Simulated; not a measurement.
# MoO2(NH2)2 (H₄MoN₂O₂): a spread of methods and bases, part 2 of 2

Gaussian basis; the settings change from run to run. The steps go on from the part before.

## Step 8: PBEsol/def2-TZVP

Set apart from the defaults: atoms shaken by 0.15 Å, a grid of angular degree 23, the search for lower states set to light.

in.yaml reads:

```yaml
crystal:
  periodic: [false, false, false]
  atoms:
    - {symbol: Mo, position_ang: [0.729645, 0.139931, 0.369350]}
    - {symbol: O, position_ang: [0.380077, -0.234320, 1.802216]}
    - {symbol: O, position_ang: [2.102978, -0.018930, -0.343002]}
    - {symbol: N, position_ang: [-0.074070, 1.844551, -0.274663]}
    - {symbol: H, position_ang: [-0.044337, 2.028686, -1.212647]}
    - {symbol: H, position_ang: [-1.318919, 2.201076, 0.484808]}
    - {symbol: N, position_ang: [-0.417436, -1.683751, -0.384920]}
    - {symbol: H, position_ang: [-1.160908, -2.042620, 0.450584]}
    - {symbol: H, position_ang: [-0.161534, -2.030596, -1.171521]}
basis:
  gaussian: {orbitals: def2-TZVP, final_grid: {core_spheres: 8, valence_spheres: 7, degree: 23}}
hamiltonian: {xc: {name: PBEsol}}
scf: {lower_state_search: light}
output: {forces: true}
```

Launch:

```
$ dft run in.yaml --threads 2 --pin off --events-out ev --progress --plain --max-ram 4352MiB
```

Output, cut to the lines that bear on the results:

```text
Functional definition: PBEsol
  name "PBEsol"
  cite "Perdew et al., Phys. Rev. Lett. 100, 136406 (2008) doi:10.1103/PhysRevLett.100.136406"
  cite "Perdew, Burke & Ernzerhof, Phys. Rev. Lett. 77, 3865 (1996) doi:10.1103/PhysRevLett.77.3865"
  parent pbesol
[...]
1096 factors; their error is unknown
[...]
mean field -8961.94729008 eV, -329.3454882843 hartree, gradient 3.0e-5 eV, S^2 0.000000; 0 other end points of the search recorded, 0 dependent functions left out
[...]
reference -8961.94736300 eV, -329.3454909642 hartree; 24, 24 occupied and 164, 164 virtual orbitals, 1096 factors
Total energy: -8961.94736300 eV, -329.3454909642 hartree
Atom 0 at     0.729645     0.139931     0.369350 Å, force   -12.255619     2.621877   -12.769388 eV/Å
Atom 1 at     0.380077    -0.234320     1.802216 Å, force    -1.579258    -3.365082    15.486742 eV/Å
Atom 2 at     2.102978    -0.018930    -0.343002 Å, force    11.731073    -1.573042    -3.982574 eV/Å
Atom 3 at    -0.074070     1.844551    -0.274663 Å, force    -3.401919    -0.764553     7.011515 eV/Å
Atom 4 at    -0.044337     2.028686    -1.212647 Å, force    -0.537204     1.294700    -3.387964 eV/Å
Atom 5 at    -1.318919     2.201076     0.484808 Å, force     4.299192    -1.110046    -3.171737 eV/Å
Atom 6 at    -0.417436    -1.683751    -0.384920 Å, force    -2.576485     5.878987    11.155018 eV/Å
Atom 7 at    -1.160908    -2.042620     0.450584 Å, force     2.825202     0.754839    -3.767271 eV/Å
Atom 8 at    -0.161534    -2.030596    -1.171521 Å, force     1.495018    -3.737679    -6.574340 eV/Å
Dipole moment:    -0.485770     0.253036    -0.128400 e Å
```

It took 2.2 s on 2 threads of Arm Neoverse V1, shared host.

Largest force 17.892 eV/Å, dipole 2.70 D.

## Step 9: PBE0/def2-SVPD

Set apart from the defaults: D4 dispersion.

in.yaml reads:

```yaml
crystal:
  periodic: [false, false, false]
  atoms:
    - {symbol: Mo, position_ang: [0.538075, 0.000745, 0.370950]}
    - {symbol: O, position_ang: [0.481739, 0.004022, 2.051472]}
    - {symbol: O, position_ang: [2.088826, -0.000472, -0.279061]}
    - {symbol: N, position_ang: [-0.358306, 1.591808, -0.250299]}
    - {symbol: H, position_ang: [-0.121511, 2.082939, -1.107327]}
    - {symbol: H, position_ang: [-1.074549, 2.085193, 0.274453]}
    - {symbol: N, position_ang: [-0.358300, -1.592796, -0.243928]}
    - {symbol: H, position_ang: [-1.074203, -2.084372, 0.282975]}
    - {symbol: H, position_ang: [-0.121771, -2.087067, -1.099225]}
basis:
  gaussian: {orbitals: def2-SVPD}
hamiltonian: {xc: {name: PBE0}, dispersion: d4}
scf: {omitted_lower_state_checks: [starts]}
output: {forces: true}
```

Launched as before.

Output, cut to the lines that bear on the results:

```text
Functional definition: PBE0
  name "PBE0"
  cite "Adamo & Barone, J. Chem. Phys. 110, 6158 (1999) doi:10.1063/1.478522"
  cite "Perdew, Burke & Ernzerhof, Phys. Rev. Lett. 77, 3865 (1996) doi:10.1103/PhysRevLett.77.3865"
  parent pbe
[...]
1318 factors; their error is unknown
[...]
mean field -8985.66234481 eV, -330.2170004709 hartree, gradient 7.4e-5 eV, S^2 0.000000; 0 other end points of the search recorded, 0 dependent functions left out
[...]
reference -8985.66238895 eV, -330.2170020931 hartree; 24, 24 occupied and 128, 128 virtual orbitals, 1318 factors
Total energy: -8985.84779547 eV, -330.2238156573 hartree
Atom 0 at     0.538075     0.000745     0.370950 Å, force    -0.095531    -0.000166    -0.066431 eV/Å
Atom 1 at     0.481739     0.004022     2.051472 Å, force     0.015809     0.000362     0.166053 eV/Å
Atom 2 at     2.088826    -0.000472    -0.279061 Å, force     0.160693    -0.000108    -0.044215 eV/Å
Atom 3 at    -0.358306     1.591808    -0.250299 Å, force    -0.118732     0.226221    -0.081476 eV/Å
Atom 4 at    -0.121511     2.082939    -1.107327 Å, force    -0.007756    -0.073315     0.094877 eV/Å
Atom 5 at    -1.074549     2.085193     0.274453 Å, force     0.085943    -0.073274    -0.041191 eV/Å
Atom 6 at    -0.358300    -1.592796    -0.243928 Å, force    -0.118437    -0.226473    -0.080878 eV/Å
Atom 7 at    -1.074203    -2.084372     0.282975 Å, force     0.085798     0.073171    -0.041434 eV/Å
Atom 8 at    -0.121771    -2.087067    -1.099225 Å, force    -0.007786     0.073583     0.094696 eV/Å
Dipole moment:    -0.717373    -0.000992    -0.494602 e Å
Checks for a lower state left out: starts
```

Wall time 4.3 s (2 threads of Arm Neoverse V1, shared host).

Largest force 0.268 eV/Å, dipole 4.19 D.

## Step 10: HF/def2-TZVP

Options: unrestricted orbitals, density fitting with def2-universal-jkfit, a grid of angular degree 47, the search for lower states set to full.

Edit in.yaml of step 9 so:

```diff
@@ -13,5 +13,6 @@
 basis:
-  gaussian: {orbitals: def2-SVPD}
-hamiltonian: {xc: {name: PBE0}, dispersion: d4}
-scf: {omitted_lower_state_checks: [starts]}
+  gaussian: {orbitals: def2-TZVP, fitting: {mean_field: def2-universal-jkfit}, final_grid: {core_spheres: 20, valence_spheres: 16, degree: 47}}
+magnetization: {spin_polarized: true, initial_magnetization: 0}
+hamiltonian: {xc: {name: HF}}
+scf: {lower_state_search: full}
 output: {forces: true}
```

Launched as before.

Output, cut to the lines that bear on the results:

```text
Functional definition: HF
  name "HF"
  cite "Fock, Z. Phys. 61, 126 (1930) doi:10.1007/BF01340294"
  parent pbe
[...]
635 factors; integrals over basis functions are off by at most 1.2e0 eV
[...]
mean field -8943.02146957 eV, -328.6499772089 hartree, gradient 1.5e-5 eV, S^2 0.000000; 4 other end points of the search recorded, 0 dependent functions left out
[...]
reference -8943.02146957 eV, -328.6499772089 hartree; 24, 24 occupied and 164, 164 virtual orbitals, 635 factors
Total energy: -8943.02146957 eV, -328.6499772089 hartree
Atom 0 at     0.538075     0.000745     0.370950 Å, force     1.686233     0.002281     1.162123 eV/Å
Atom 1 at     0.481739     0.004022     2.051472 Å, force     0.082398    -0.003925    -2.047510 eV/Å
Atom 2 at     2.088826    -0.000472    -0.279061 Å, force    -1.884681     0.001455     0.804864 eV/Å
Atom 3 at    -0.358306     1.591808    -0.250299 Å, force    -0.418676     0.748279    -0.289079 eV/Å
Atom 4 at    -0.121511     2.082939    -1.107327 Å, force    -0.192172    -0.452206     0.789199 eV/Å
Atom 5 at    -1.074549     2.085193     0.274453 Å, force     0.668803    -0.453915    -0.459453 eV/Å
Atom 6 at    -0.358300    -1.592796    -0.243928 Å, force    -0.418332    -0.749361    -0.286435 eV/Å
Atom 7 at    -1.074203    -2.084372     0.282975 Å, force     0.668427     0.452380    -0.461369 eV/Å
Atom 8 at    -0.121771    -2.087067    -1.099225 Å, force    -0.191998     0.455012     0.787660 eV/Å
Dipole moment:    -0.771469    -0.001065    -0.531907 e Å
```

Wall time 20 s (2 threads of Arm Neoverse V1, shared host).

Largest force 2.049 eV/Å, dipole 4.50 D, ⟨S²⟩ 0.000.

## Step 11: PBEsol/def2-TZVP

This run has multiplicity 3, D4 dispersion, relativity set to none.

Edit in.yaml of step 10 so:

```diff
@@ -13,6 +13,6 @@
 basis:
-  gaussian: {orbitals: def2-TZVP, fitting: {mean_field: def2-universal-jkfit}, final_grid: {core_spheres: 20, valence_spheres: 16, degree: 47}}
-magnetization: {spin_polarized: true, initial_magnetization: 0}
-hamiltonian: {xc: {name: HF}}
-scf: {lower_state_search: full}
+  gaussian: {orbitals: def2-TZVP}
+magnetization: {spin_polarized: true, initial_magnetization: 2}
+hamiltonian: {xc: {name: PBEsol}, dispersion: d4, pseudopotentials: {relativity: none}}
+scf: {omitted_lower_state_checks: [starts]}
 output: {forces: true}
```

Launched as before.

Output, cut to the lines that bear on the results:

```text
Functional definition: PBEsol
  name "PBEsol"
  cite "Perdew et al., Phys. Rev. Lett. 100, 136406 (2008) doi:10.1103/PhysRevLett.100.136406"
  cite "Perdew, Burke & Ernzerhof, Phys. Rev. Lett. 77, 3865 (1996) doi:10.1103/PhysRevLett.77.3865"
  parent pbesol
[...]
1096 factors; their error is unknown
[...]
mean field -8964.55085083 eV, -329.4411673772 hartree, gradient 7.6e-6 eV, S^2 2.005213; 0 other end points of the search recorded, 0 dependent functions left out
[...]
reference -8964.55092552 eV, -329.4411701222 hartree; 25, 23 occupied and 163, 165 virtual orbitals, 1096 factors
Total energy: -8964.62323169 eV, -329.4438273247 hartree
Atom 0 at     0.538075     0.000745     0.370950 Å, force    -4.126434    -0.005712    -2.845968 eV/Å
Atom 1 at     0.481739     0.004022     2.051472 Å, force     0.534372     0.033388     4.696371 eV/Å
Atom 2 at     2.088826    -0.000472    -0.279061 Å, force     4.579838    -0.026361    -1.169904 eV/Å
Atom 3 at    -0.358306     1.591808    -0.250299 Å, force    -0.134591     0.416954    -0.053344 eV/Å
Atom 4 at    -0.121511     2.082939    -1.107327 Å, force     0.043932     0.298661    -0.369937 eV/Å
Atom 5 at    -1.074549     2.085193     0.274453 Å, force    -0.406637     0.254275     0.085959 eV/Å
Atom 6 at    -0.358300    -1.592796    -0.243928 Å, force    -0.097341    -0.417181    -0.105470 eV/Å
Atom 7 at    -1.074203    -2.084372     0.282975 Å, force    -0.329583    -0.299187     0.172731 eV/Å
Atom 8 at    -0.121771    -2.087067    -1.099225 Å, force    -0.063555    -0.254838    -0.410440 eV/Å
Dipole moment:    -0.844775    -0.001163    -0.582447 e Å
Checks for a lower state left out: starts
```

Wall time 11 s (2 threads of Arm Neoverse V1, shared host).

Largest force 5.013 eV/Å, dipole 4.93 D, ⟨S²⟩ 2.005.

## Step 12: All runs side by side

```csv
level,charge,multiplicity,geometry,functions,energy (eV),time
revPBE0/def2-mTZVPP,0,1,shaken,149,-8988.425,23 s
BLYP/def2-TZVP,0,1,relaxed,188,-9001.813,3.7 s
RPA/def2-SVP,0,1,relaxed,107,-8965.738,1.9 s
LC-wPBE/def2-mTZVPP,0,1,relaxed,149,-8996.767,3.9 s
RPA/def2-mTZVPP,0,1,relaxed,149,-8975.645,4.4 s
RPBE/def2-mTZVP,1,2,relaxed,131,-8995.859,4.5 s
PBEsol/def2-TZVP,0,1,shaken,188,-8961.947,2.2 s
PBE0/def2-SVPD,0,1,relaxed,152,-8985.848,4.3 s
HF/def2-TZVP,0,1,relaxed,188,-8943.021,20 s
PBEsol/def2-TZVP,0,3,relaxed,188,-8964.623,11 s
```

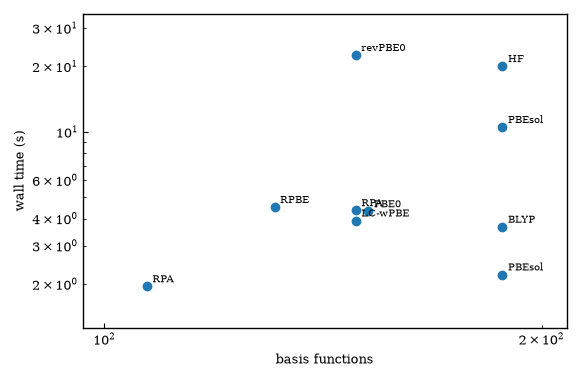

Wall time against the number of basis functions (shared host).

## Step 13: What came out

What follows sums up all 2 parts.

```
                                         quantity                      value
                                             runs                         10
                                         quickest        RPA/def2-SVP, 1.9 s
                                          slowest  revPBE0/def2-mTZVPP, 23 s
spread of total energies, same state and geometry                    58.8 eV
                  dipole, same state and geometry             4.01 to 4.50 D
```

In words: Run time spans a factor of 12, from RPA/def2-SVP to revPBE0/def2-mTZVPP. The jobs differ in tasks and options as well as level. The totals spread over 59 eV; they can't be compared across methods or bases. At the PBE0-D4/def2-SVP geometry and in the same state, runs without warnings or point charges leave forces up to 2.19 eV/Å (BLYP/def2-TZVP), against 39.7 eV/Å where the atoms were moved. At that geometry and state the dipole changes by 12 % between the lowest and highest value.
